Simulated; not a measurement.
**C₂H₃BClGaO: single points with varied inputs**

Aim: run C₂H₃BClGaO under a spread of inputs, and see what each costs and gives.

Program: an electronic-structure code, Gaussian basis. Level of theory: the settings change from run to run. These are calculated values, not measurements.

**1. The geometry**

The geometry comes from an earlier relaxation with PBE0-D4 in a triple-zeta def2 set; it is a stationary point, not always the lowest conformer.

SMILES `OC1=[C]([GaH2])B1Cl`, 9 atoms, charge 0, spin multiplicity 1.

Atoms are counted from 1 here; the program's logs count them from 0.

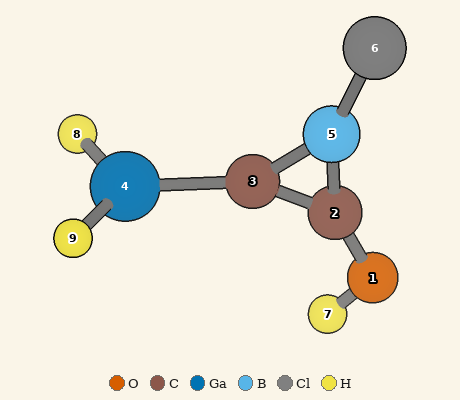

The structure; colours as in the key; atoms are numbered from 1 in the order of the file.

**2. PBE-QIDH/def2-mTZVPP**

Set apart from the defaults: the search for lower states set to full.

in.yaml reads:

```yaml
crystal:
  periodic: [false, false, false]
  atoms:
    - {symbol: O, position_ang: [2.139042, 0.299724, -1.029098]}
    - {symbol: C, position_ang: [0.900223, 0.623876, -0.703898]}
    - {symbol: C, position_ang: [-0.151345, 0.118059, -0.002995]}
    - {symbol: Ga, position_ang: [-0.990792, -1.244010, 1.077950]}
    - {symbol: B, position_ang: [-0.289580, 1.444020, -0.668412]}
    - {symbol: Cl, position_ang: [-1.263129, 2.826410, -1.026334]}
    - {symbol: H, position_ang: [2.358789, -0.561600, -0.649386]}
    - {symbol: H, position_ang: [-1.811276, -2.369829, 0.367062]}
    - {symbol: H, position_ang: [-0.891931, -1.136652, 2.635110]}
basis:
  gaussian: {orbitals: def2-mTZVPP}
hamiltonian: {xc: {name: PBE-QIDH}}
scf: {lower_state_search: full}
```

Command:

```console
$ dft run in.yaml --threads 2 --pin off --events-out ev --progress --plain --max-ram 22528MiB --backend cpu
```

The program printed:

```text
Functional definition: PBE-QIDH
  name "PBE-QIDH"
  cite "Brémond, Sancho-García, Pérez-Jiménez & Adamo, J. Chem. Phys. 141, 031101 (2014) doi:10.1063/1.4890314"
  cite "Perdew, Burke & Ernzerhof, Phys. Rev. Lett. 77, 3865 (1996) doi:10.1103/PhysRevLett.77.3865"
  parameter a = 3^(-1/3)
  parameter c = 1/3
  exchange = (1 - a)*pbe_x + a*exact_x
  correlation = (1 - c)*pbe_c + c*(mp2_os + mp2_ss)
1454 factors; integrals over basis functions are off by at most 1.2e-3 eV
mean field evaluation 1: about -69704.0981 eV, gradient 4.2e1 eV
mean field evaluation 2: about -69704.1586 eV, gradient 4.2e1 eV
mean field evaluation 4: about -69708.2778 eV, gradient 4.2e0 eV
mean field evaluation 8: about -69708.3190 eV, gradient 3.9e-1 eV
mean field evaluation 16: about -69708.3194 eV, gradient 1.2e-4 eV
mean field -69708.31938427 eV, -2561.7334873758 hartree, gradient 2.7e-6 eV, S^2 0.000000; 0 other end points of the search recorded, 0 dependent functions left out
18 core orbitals not correlated: weight in the atoms' cores, before any rotation towards them, 1.000 or more for the frozen orbitals, at most 0.000 for the correlated occupied ones
reference -69708.31939899 eV, -2561.7334879169 hartree; 20, 20 occupied and 121, 121 virtual orbitals, 1454 factors
second order -27.69259725 eV of doubles, -0.00000000 eV of singles
Total energy: -69717.55026474 eV, -2562.0727159763 hartree
```

Wall time 7 s (2 threads of AMD EPYC 7R13, shared host).

**3. LC-wPBE/cc-pVTZ-DK**

Edit in.yaml of step 2 so:

```diff
@@ -13,4 +13,4 @@
 basis:
-  gaussian: {orbitals: def2-mTZVPP}
-hamiltonian: {xc: {name: PBE-QIDH}}
-scf: {lower_state_search: full}
+  gaussian: {orbitals: cc-pVTZ-DK}
+hamiltonian: {xc: {name: LC-wPBE}}
+output: {forces: true}
```

Launched as before.

The program printed (excerpt; [...] marks lines left out):

```text
Functional definition: LC-wPBE
  name "LC-wPBE"
  cite "Vydrov & Scuseria, J. Chem. Phys. 125, 234109 (2006) doi:10.1063/1.2409292"
  cite "Heyd & Scuseria, J. Chem. Phys. 120, 7274 (2004) doi:10.1063/1.1668634"
  cite "Ernzerhof & Perdew, J. Chem. Phys. 109, 3313 (1998) doi:10.1063/1.476928"
  cite "Perdew, Burke & Ernzerhof, Phys. Rev. Lett. 77, 3865 (1996) doi:10.1103/PhysRevLett.77.3865"
  parent pbe
[...]
1538 factors; their error is unknown
431 factors; integrals over basis functions are off by at most 2.8e-5 eV
[...]
mean field -70294.41290952 eV, -2583.2720271604 hartree, gradient 3.8e-5 eV, S^2 0.000000; 0 other end points of the search recorded, 0 dependent functions left out
[...]
reference -70294.41290953 eV, -2583.2720271607 hartree; 38, 38 occupied and 201, 201 virtual orbitals, 1538 factors
Total energy: -70294.41290953 eV, -2583.2720271607 hartree
Relativity: scalar
Atom 0 at     2.139042     0.299724    -1.029098 Å, force     0.153465    -0.171090     0.031009 eV/Å
Atom 1 at     0.900223     0.623876    -0.703898 Å, force    -0.436841     0.008666     0.172069 eV/Å
Atom 2 at    -0.151345     0.118059    -0.002995 Å, force    -0.002153     0.198069    -0.106737 eV/Å
Atom 3 at    -0.990792    -1.244010     1.077950 Å, force    -0.028538     0.003956     0.009376 eV/Å
Atom 4 at    -0.289580     1.444020    -0.668412 Å, force     0.145630    -0.437270     0.178954 eV/Å
Atom 5 at    -1.263129     2.826410    -1.026334 Å, force     0.003093     0.014519    -0.009150 eV/Å
Atom 6 at     2.358789    -0.561600    -0.649386 Å, force    -0.036780     0.133578    -0.057839 eV/Å
Atom 7 at    -1.811276    -2.369829     0.367062 Å, force     0.217321     0.280684     0.178017 eV/Å
Atom 8 at    -0.891931    -1.136652     2.635110 Å, force    -0.015197    -0.031113    -0.395699 eV/Å
Dipole moment:     0.204202    -0.557065     0.220429 e Å
```

Run time: 7 s. Hardware: 2 threads of AMD EPYC 7R13, shared host.

Largest force 0.494 eV/Å, dipole 3.04 D.

**4. LC-wPBE/aug-cc-pVTZ**

Set apart from the defaults: multiplicity 3, atoms shaken by 0.08 Å.

in.yaml reads:

```yaml
crystal:
  periodic: [false, false, false]
  atoms:
    - {symbol: O, position_ang: [2.168584, 0.293053, -1.028248]}
    - {symbol: C, position_ang: [1.015634, 0.672502, -0.665598]}
    - {symbol: C, position_ang: [-0.215906, 0.184287, -0.099579]}
    - {symbol: Ga, position_ang: [-0.970469, -1.408890, 0.998175]}
    - {symbol: B, position_ang: [-0.302977, 1.341318, -0.686636]}
    - {symbol: Cl, position_ang: [-1.313284, 2.953528, -1.008146]}
    - {symbol: H, position_ang: [2.363120, -0.573460, -0.609509]}
    - {symbol: H, position_ang: [-1.885227, -2.400417, 0.400834]}
    - {symbol: H, position_ang: [-0.843341, -1.144707, 2.613017]}
basis:
  gaussian: {orbitals: aug-cc-pVTZ}
magnetization: {spin_polarized: true, initial_magnetization: 2}
hamiltonian: {xc: {name: LC-wPBE}}
output: {forces: true}
```

Command:

```console
$ dft run in.yaml --threads 2 --pin off --events-out ev --progress --plain --max-ram 22528MiB --backend cuda --devices 0, --max-vram 18GiB
```

The program printed (excerpt; [...] marks lines left out):

```text
Functional definition: LC-wPBE
  name "LC-wPBE"
  cite "Vydrov & Scuseria, J. Chem. Phys. 125, 234109 (2006) doi:10.1063/1.2409292"
  cite "Heyd & Scuseria, J. Chem. Phys. 120, 7274 (2004) doi:10.1063/1.1668634"
  cite "Ernzerhof & Perdew, J. Chem. Phys. 109, 3313 (1998) doi:10.1063/1.476928"
  cite "Perdew, Burke & Ernzerhof, Phys. Rev. Lett. 77, 3865 (1996) doi:10.1103/PhysRevLett.77.3865"
  parent pbe
[...]
1821 factors; their error is unknown
807 factors; integrals over basis functions are off by at most 3.5e-5 eV
[...]
mean field -69729.92703108 eV, -2562.5275537499 hartree, gradient 6.1e-6 eV, S^2 2.011386; 10 other end points of the search recorded, 0 dependent functions left out
[...]
reference -69729.92703109 eV, -2562.5275537506 hartree; 39, 37 occupied and 323, 325 virtual orbitals, 1821 factors
Total energy: -69729.92703109 eV, -2562.5275537506 hartree
Atom 0 at     2.168584     0.293053    -1.028248 Å, force     0.831801     0.085870     0.388948 eV/Å
Atom 1 at     1.015634     0.672502    -0.665598 Å, force    -2.963589    -3.239819     1.077580 eV/Å
Atom 2 at    -0.215906     0.184287    -0.099579 Å, force     3.467268    -4.079494     1.799564 eV/Å
Atom 3 at    -0.970469    -1.408890     0.998175 Å, force     1.482712    -0.678663     2.048457 eV/Å
Atom 4 at    -0.302977     1.341318    -0.686636 Å, force    -4.017786    10.354861    -3.249463 eV/Å
Atom 5 at    -1.313284     2.953528    -1.008146 Å, force     2.055165    -2.822057     0.279906 eV/Å
Atom 6 at     2.363120    -0.573460    -0.609509 Å, force     0.027365     0.193343    -0.171096 eV/Å
Atom 7 at    -1.885227    -2.400417     0.400834 Å, force    -0.886965    -0.274769    -0.930857 eV/Å
Atom 8 at    -0.843341    -1.144707     2.613017 Å, force     0.004029     0.460728    -1.243038 eV/Å
Dipole moment:     0.710819     0.316211    -0.441790 e Å
```

Run time: 19 s. Hardware: 1 × H100 (card shared with other runs) with 2 threads of AMD EPYC 7R13, shared host; peak host memory 1.1 GiB.

Largest force 11.573 eV/Å, dipole 4.30 D, ⟨S²⟩ 2.011.

**5. BHLYP/pcseg-2**

This run has finite nuclei, D3(BJ) dispersion, high accuracy.

in.yaml reads:

```yaml
crystal:
  periodic: [false, false, false]
  atoms:
    - {symbol: O, position_ang: [2.139042, 0.299724, -1.029098]}
    - {symbol: C, position_ang: [0.900223, 0.623876, -0.703898]}
    - {symbol: C, position_ang: [-0.151345, 0.118059, -0.002995]}
    - {symbol: Ga, position_ang: [-0.990792, -1.244010, 1.077950]}
    - {symbol: B, position_ang: [-0.289580, 1.444020, -0.668412]}
    - {symbol: Cl, position_ang: [-1.263129, 2.826410, -1.026334]}
    - {symbol: H, position_ang: [2.358789, -0.561600, -0.649386]}
    - {symbol: H, position_ang: [-1.811276, -2.369829, 0.367062]}
    - {symbol: H, position_ang: [-0.891931, -1.136652, 2.635110]}
basis:
  gaussian: {orbitals: pcseg-2, nuclear_model: gaussian}
hamiltonian: {xc: {name: BHLYP}, dispersion: d3bj}
accuracy: high
```

Command:

```console
$ dft run in.yaml --threads 2 --pin off --events-out ev --progress --plain --max-ram 22528MiB --backend cpu
```

The program printed:

```text
Functional definition: BHLYP
  name "BHLYP"
  cite "Becke, J. Chem. Phys. 98, 1372 (1993) doi:10.1063/1.464304"
  cite "Becke, Phys. Rev. A 38, 3098 (1988) doi:10.1103/PhysRevA.38.3098"
  cite "Lee, Yang & Parr, Phys. Rev. B 37, 785 (1988) doi:10.1103/PhysRevB.37.785"
  parameter a = 0.5
  exchange = (1 - a)*b88_x + a*exact_x
  correlation = lyp_c
4108 factors; integrals over basis functions are off by at most 2.3e-8 eV
mean field evaluation 1: about -69739.2106 eV, gradient 5.4e1 eV
mean field evaluation 2: about -69738.9862 eV, gradient 5.3e1 eV
mean field evaluation 4: about -69745.5990 eV, gradient 2.1e0 eV
mean field evaluation 8: about -69745.7086 eV, gradient 1.7e-1 eV
mean field evaluation 16: about -69745.7087 eV, gradient 2.2e-4 eV
mean field -69745.70865984 eV, -2563.1075179097 hartree, gradient 9.8e-8 eV, S^2 0.000000; 0 other end points of the search recorded, 0 dependent functions left out
reference -69745.70869209 eV, -2563.1075190950 hartree; 38, 38 occupied and 201, 201 virtual orbitals, 4108 factors
Total energy: -69746.02562721 eV, -2563.1191662458 hartree
```

Run time: 22 s. Hardware: 2 threads of AMD EPYC 7R13, shared host; peak memory 1.7 GiB.

**6. B2GP-PLYP/def2-SVPD**

Set apart from the defaults: charge +1, multiplicity 2, a point charge of 1.00 e beside it.

Edit in.yaml of step 5 so:

```diff
@@ -13,4 +13,5 @@
 basis:
-  gaussian: {orbitals: pcseg-2, nuclear_model: gaussian}
-hamiltonian: {xc: {name: BHLYP}, dispersion: d3bj}
-accuracy: high
+  gaussian: {orbitals: def2-SVPD, point_charges: [{charge: 1.00, position_ang: [6.413, -0.954, -0.181]}]}
+total_charge: 1
+magnetization: {spin_polarized: true, initial_magnetization: 1}
+hamiltonian: {xc: {name: B2GP-PLYP}}
```

Launched as before.

The program printed (excerpt; [...] marks lines left out):

```text
Functional definition: B2GP-PLYP
  name "B2GP-PLYP"
  cite "Karton, Tarnopolsky, Lamère, Schatz & Martin, J. Phys. Chem. A 112, 12868 (2008) doi:10.1021/jp801805p"
  cite "Becke, Phys. Rev. A 38, 3098 (1988) doi:10.1103/PhysRevA.38.3098"
  cite "Lee, Yang & Parr, Phys. Rev. B 37, 785 (1988) doi:10.1103/PhysRevB.37.785"
[...]
1672 factors; integrals over basis functions are off by at most 9.6e-4 eV
[...]
mean field -69685.61634518 eV, -2560.8991660782 hartree, gradient 2.5e-6 eV, S^2 0.760547; 4 other end points of the search recorded, 0 dependent functions left out
18 core orbitals not correlated: weight in the atoms' cores, before any rotation towards them, 1.000 or more for the frozen orbitals, at most 0.000 for the correlated occupied ones
reference -69685.61649962 eV, -2560.8991717537 hartree; 20, 19 occupied and 134, 135 virtual orbitals, 1672 factors
second order -28.10948608 eV of doubles, -0.00000000 eV of singles
Total energy: -69695.73591461 eV, -2561.2710533953 hartree
```

Wall time 30 s (2 threads of AMD EPYC 7R13, shared host); peak memory 0.83 GiB.

⟨S²⟩ 0.761.

(Continued in part 2 of 2.)
